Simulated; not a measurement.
# Br_F (+1) in a 80-atom cell of KMgF3 (Pm-3m), part 2 of 3

Aim: the structure, spin and electronic states of Br_F in KMgF3 (Pm-3m) with charge +1. The model is a cell of 80 host atoms with 1 F taken out and 1 Br put in.

Plane-wave PAW DFT, PBE; relaxation and single points of a defect supercell at fixed charge in a uniform background.

So far. Step 2 (Relaxation, PBE): After 80 cycles the residual stands at 0.19, against 0.21 at cycle 41 and a least value of 0.041. The cap of 80 cycles in the input ended the loop.

## 3. Relaxation

Level of this step: plane-wave PAW DFT, PBE; relaxation of all atoms of a defect supercell at fixed charge in a uniform background.

Random displacements of about 0.05 Å break the site symmetry at the start, so that the relaxation can reach a distorted minimum if there is one. Forces are taken at the zone centre alone. The cell holds 1 electron fewer than the neutral one, with a uniform background that keeps it neutral on the whole. The electron count is odd, so at least one spin is unpaired; this run locks the moment at 1 μB.

The mend: a small smearing, so that levels that cross can share an electron.

The input, qp1_M1.relax_smeared/input.yaml:

```yaml
crystal:
  lattice:
    - [0.0, 4.05385588, 4.05385588]
    - [4.05385588, 0.0, 4.05385588]
    - [4.05385588, 4.05385588, 0.0]
  atoms:
    - { symbol: K, position: [0.25, 0.25, 0.25] }
    - { symbol: K, position: [0.75, 0.75, 0.75] }
    - { symbol: Mg, position: [0.0, 0.0, 0.0] }
    - { symbol: Mg, position: [0.5, 0.5, 0.5] }
    - { symbol: F, position: [0.25, 0.75, 0.25] }
    - { symbol: F, position: [0.75, 0.25, 0.75] }
    - { symbol: F, position: [0.25, 0.25, 0.75] }
    - { symbol: F, position: [0.75, 0.75, 0.25] }
    - { symbol: F, position: [0.25, 0.75, 0.75] }
    - { symbol: F, position: [0.75, 0.25, 0.25] }
  supercell: [2, 2, 2]
  defects: [{ substitution: { at: 25, symbol: Br } }]
total_charge: 1
basis:
  ecutwfc: 420
  xc_grid: 2
hamiltonian:
  xc: pbe
kpoints:
  mp_grid: { grid: [1, 1, 1] }
magnetization:
  spin_polarized: true
  initial_magnetization: 1
  spin_locking: { lock_magnetization: hard }
scf:
  occupations: { method: fermi_dirac, width: 0.01 }
  max_iter: 80
output:
  forces: true
  charged_corrections: { epsilon: 2.07, static_epsilon: 7.24 }
relax:
  f_tol: 0.02
  max_steps: 80
  random_displacement: { amplitude: 0.05, seed: 2245 }
checkpoint:
  write: "../qp1_M1.relax_smeared.run"
  compress: false
  write_wavefunctions: true
  write_every: 100000
```

Started as:

```bash
dft run input.yaml --threads 4 --pin off --max-ram 6594MiB --backend cpu --events-out ev --progress --plain --runs-dir out
```

Numbers of over 12 decimals in the logs are rounded to 6 here.

The program printed:

```text
[...]
Crystal: 80 atoms, lattice volume = 1065.921 Å³
Basis set: ecut = 420 eV, 20827 PW (Γ), exchange–correlation on 160×160×160 points (8 copies of the dense FFT grid, shifted against one another)
Bands: 400, of which v1, the nominal top of the filled ones, is band 320 counted from 1 (319 counted from 0)
Symmetry: 1 space group operations
k-points: 1
[...]
Starting moments: Σ|m| = 1 μB on 80 of 80 sites
[...]
SCF iter   1: F=—  HF=-96348.013455 eV  |F-HF|=—  |Δ(HF+E_count)|=         —  Δρ=7.10e-2 (↑6.86e-2 ↓7.10e-2)  dr2=1.77e2  dr2_m=1.20e-1  M=1.000 μB ∫|m|=1.054 μB  β_m=0.30  ethr=3.10e-3  ⟨swp⟩=7.0  Hψ=3380  notcnv=0  defer=110
[...]
spin=Collinear: Kerker preconditioning applied to the charge; magnetization (m = ρ↑ − ρ↓) channel mixes plain (no charge-response kernel on spin).
SCF iter   2: F=—  HF=-96311.662860 eV  |F-HF|=—  |Δ(HF+E_count)|=    3.64e1  Δρ=3.70e-2 (↑3.52e-2 ↓3.70e-2)  dr2=6.39e1  dr2_m=5.14e-2  M=1.000 μB ∫|m|=1.055 μB  β_m=0.46  ethr=3.10e-3  ⟨swp⟩=3.0  Hψ=1538  notcnv=0  defer=148
[...]
SCF iter  25: F=-96287.650604 eV  HF=-96287.650608 eV  |F-HF|=3.57e-6  |Δ(HF+E_count)|=   1.80e-6  Δρ=1.36e-5 (↑3.78e-6 ↓1.36e-5)  dr2=4.68e-6  dr2_m=4.29e-7  M=1.000 μB ∫|m|=1.073 μB  ethr=1.56e-9  ⟨swp⟩=2.0  Hψ=2010  notcnv=0
SCF 1 converged in 25 iterations: F = -96287.650604 eV  dr2 = 4.68e-6
[...]
relax step   1: F+E_penalty+E_count = -96287.65060447 eV  Δ(F+E_penalty+E_count) = +0.000e0 eV  max|allowed force component| = 9.743e0 eV/Å  Δτ_max = 0.0000 Å  (25 SCF iters, dr2 threshold 1.00e-5 eV, accepted)
[... the SCF cycles and remarks between the steps are left out from here to the last step ...]
relax step   2: F+E_penalty+E_count = -96290.60160446 eV  Δ(F+E_penalty+E_count) = -2.951e0 eV  max|allowed force component| = 3.709e0 eV/Å  Δτ_max = 0.1973 Å  (16 SCF iters, dr2 threshold 1.00e-4 eV, accepted)
relax step   3: F+E_penalty+E_count = -96291.85583330 eV  Δ(F+E_penalty+E_count) = -1.254e0 eV  max|allowed force component| = 5.015e-1 eV/Å  Δτ_max = 0.2000 Å  (17 SCF iters, dr2 threshold 1.00e-4 eV, accepted)
relax step   4: F+E_penalty+E_count = -96291.92458224 eV  Δ(F+E_penalty+E_count) = -6.875e-2 eV  max|allowed force component| = 6.699e-2 eV/Å  Δτ_max = 0.0778 Å  (18 SCF iters, dr2 threshold 1.57e-5 eV, accepted)
SCF iter   1: F=—  HF=-96291.925461 eV  |F-HF|=—  |Δ(HF+E_count)|=         —  Δρ=4.65e-4 (↑3.37e-4 ↓4.65e-4)  dr2=4.56e-3  dr2_m=2.17e-4  M=1.000 μB ∫|m|=1.065 μB  β_m=0.30  ethr=4.89e-6  ⟨swp⟩=5.0  Hψ=2064  notcnv=0  defer=143
[...]
SCF iter  20: F=-96291.926783 eV  HF=-96291.926783 eV  |F-HF|=5.68e-8  |Δ(HF+E_count)|=   3.10e-8  Δρ=2.05e-6 (↑4.93e-7 ↓2.05e-6)  dr2=8.54e-8  dr2_m=1.02e-8  M=1.000 μB ∫|m|=1.064 μB  ethr=1.56e-11  ⟨swp⟩=3.5  Hψ=2152  notcnv=0
SCF 5 converged in 20 iterations: F = -96291.926783 eV  dr2 = 8.54e-8
relax step   5: F+E_penalty+E_count = -96291.92678302 eV  Δ(F+E_penalty+E_count) = -2.201e-3 eV  max|allowed force component| = 1.071e-2 eV/Å  Δτ_max = 0.0142 Å  (20 SCF iters, accepted)
NSCF: frozen V_eff on 1 k-points
the band table was solved once a step of the walk had ended and its energy, with any forces and stress, was formed, with the checks that follow a solve (2925 applications of the Hamiltonian). They found nothing against the state; [...]
SCF converged after 20 iterations
Stability checked in part: among states of this total moment the steps that led to this state did not find it unstable. No probe was made; neither looks for a lower state of another moment (fixed_total_moment; see scf.lower_state_search)
Magnetization: 1.0000 μB (320.0000 up, 319.0000 down)
Absolute magnetization: 1.0607 μB (∫|ρ↑−ρ↓|, with the PAW one-centre terms)
[...]
Per-site moments (μB) at R_I (Å): [(-7.559869944778366e-5, 1.153979), (0.00207153, 1.092138), (-8.030615293289502e-6, 0.786876), [... 77 left out ...]
Free energy (F): -96291.926783 eV
[...]
Internal energy: -96291.912937 eV  (E = F + TS)
E sigma→0 (E₀):  -96291.919860 eV
Entropy (-TS):   -0.013846 eV (-0.173 meV/atom)
Fermi energy:    2.987701 (↑ 6.144377, ↓ 2.987701) eV
[...]
--- Forces (eV/Å), atoms counted from 1 ---
  atom   1  K     -0.00089509     0.00126303     0.00143030
  atom   2  K      0.00016771     0.00127318     0.00191469
  [... 15 atoms left out ...]
  atom  18  F      0.00129641     0.00026672    -0.00236060
  [... 3 atoms left out ...]
  atom  22  K     -0.00213940    -0.00118899    -0.00029245
  [... 1 atom left out ...]
  atom  24  Mg     0.00129415     0.01071283     0.00404224
  [... 1 atom left out ...]
  atom  26  Br     0.00011872     0.00064833     0.00026638
  [... 1 atom left out ...]
  atom  28  F     -0.00139998    -0.00065019    -0.00023194
  [... 11 atoms left out ...]
  atom  40  F     -0.00018393     0.00027655     0.00036639
  [... 8 atoms left out ...]
  atom  49  F     -0.00027342     0.00090771     0.00198159
  [... 11 atoms left out ...]
  atom  61  K      0.00118526    -0.00165825    -0.00274015
  [... 5 atoms left out ...]
  atom  67  F     -0.00093624     0.00124558     0.00081577
  [... 5 atoms left out ...]
  atom  73  Mg    -0.00239013    -0.01053483    -0.00453536
  [... 7 atoms left out ...]
  max |Σ_I F_I| component: 8.24e-6 eV/Å
--- Charged-cell corrections in eV (Makov–Payne, q = +1.000 e, ε = 7.240) ---
  F (periodic)     = -96291.926783  (uncorrected; the corrections below are reported, never added to it)
  E_corr1          = +0.281178  (monopole, q²α_M/2εL)
  F Makov-Payne    = -96291.645605  (F + E_corr1; no measured alignment; for a localised charge, not one spread in a band: unchecked)
  no potential alignment in this run, which stands beside a crystal: run the host's input off dft write-host-input, and read the two finished runs by dft place-levels (neither reads a slab, a wire or a sheet, whose cell leaves a vacuum)
--- Band table (eV) ---
[...]
--- Relaxed structure (5 steps of the walk, 5 accepted, 0 SCFs on fresh bases) ---
  F+E_penalty+E_count = -96291.92678302 eV   max|allowed force component| = 1.071e-2 eV/Å
  atoms:
    - { symbol: K, position: [0.120585, 0.133211, 0.120701] }
    - { symbol: K, position: [0.375118, 0.355460, 0.375094] }
    [... 15 atoms left out ...]
    - { symbol: F, position: [0.386625, 0.365830, 0.633753] }
    [... 3 atoms left out ...]
    - { symbol: K, position: [0.375210, 0.893554, 0.375261] }
    [... 1 atom left out ...]
    - { symbol: Mg, position: [0.224851, 0.774680, 0.224887] }
    [... 1 atom left out ...]
    - { symbol: Br, position: [0.375306, 0.624521, 0.375008] }
    [... 1 atom left out ...]
    - { symbol: F, position: [0.363704, 0.883317, 0.116413] }
    [... 11 atoms left out ...]
    - { symbol: F, position: [0.386959, 0.612837, 0.634238] }
    [... 8 atoms left out ...]
    - { symbol: F, position: [0.634274, 0.365471, 0.386823] }
    [... 11 atoms left out ...]
    - { symbol: K, position: [0.644391, 0.624469, 0.106023] }
    [... 5 atoms left out ...]
    - { symbol: F, position: [0.634143, 0.613030, 0.386730] }
    [... 5 atoms left out ...]
    - { symbol: Mg, position: [0.525534, 0.474390, 0.525368] }
    [... 7 atoms left out ...]
```

Wall time 3.3 min (4 threads of Arm Neoverse V2, shared host); peak memory 2.7 GiB; 13 min of CPU time.

Step by step:

| step | energy less that of the first step (eV) | largest force component (eV/Å) |
| --- | --- | --- |
| 1 | 0.0000 | 9.7433 |
| 2 | -2.9510 | 3.7090 |
| 3 | -4.2052 | 0.5015 |
| 4 | -4.2740 | 0.0670 |
| 5 | -4.2762 | 0.0107 |

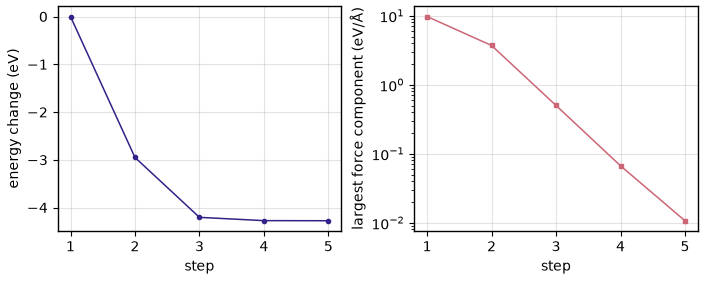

Energy and largest force along the relaxation.

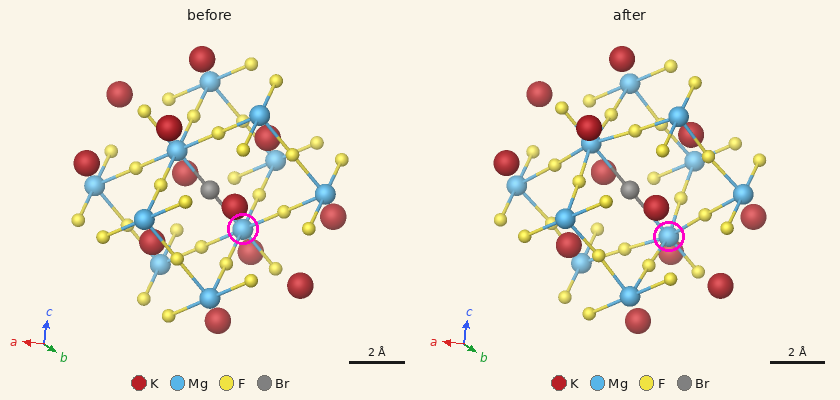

Before and after: the atoms that start within 5 Å of the centre. Mg24, which moves most, is ringed if it is among them.

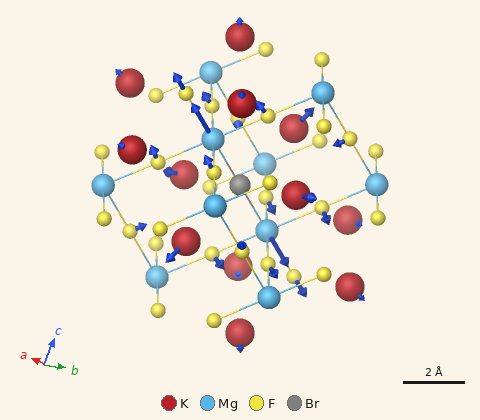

Displacements in the relaxation from the typed sites near the centre, exaggerated, the mean shift taken out; the longest in the cell stands for 0.41 Å.

The atoms that moved most (Å, from the sites as typed, ahead of the random displacement, the mean shift of all atoms taken out):

| atom | dx | dy | dz | length |
| --- | --- | --- | --- | --- |
| Mg24 | -0.001 | -0.410 | -0.001 | 0.410 |
| Mg73 | 0.001 | 0.410 | 0.002 | 0.410 |
| F25 | 0.002 | -0.229 | 0.001 | 0.229 |
| F55 | -0.001 | 0.229 | -0.004 | 0.229 |
| K61 | -0.155 | 0.001 | 0.155 | 0.220 |
| K22 | 0.155 | 0.001 | 0.154 | 0.219 |
| K2 | -0.155 | -0.001 | -0.155 | 0.219 |
| K31 | 0.155 | 0.000 | -0.154 | 0.218 |

The largest force component ends at 0.0107 eV/Å, within the tolerance of 0.02 eV/Å. The energy fell by 4.28 eV, counted from the randomly displaced start.

Neighbours of Br26 at the end:

| atom | distance (Å) |
| --- | --- |
| Mg24 | 2.437 |
| Mg73 | 2.437 |
| F28 | 2.969 |
| F18 | 2.969 |
| F27 | 2.972 |
| F67 | 2.972 |
| F49 | 2.973 |
| F29 | 2.974 |
| F30 | 2.975 |
| F40 | 2.975 |

(Continued in part 3 of 3.)

[Logs are printed without paths, hosts, clocks, repeated set-up lines and the standing remarks that a program may print on its own settings, such as how far it seeks lower states.]

[Hosts, paths, dates, database ids (printed as entryN), source tags and the programs' standing remarks are cut or masked in the printed files.]

[A defect's name tells the site on which it was built; relaxed atoms can leave that site.]

[For some hosts the program warned that the k-mesh of the response run may be too coarse for force constants and the static dielectric constant; such warnings are not shown here.]
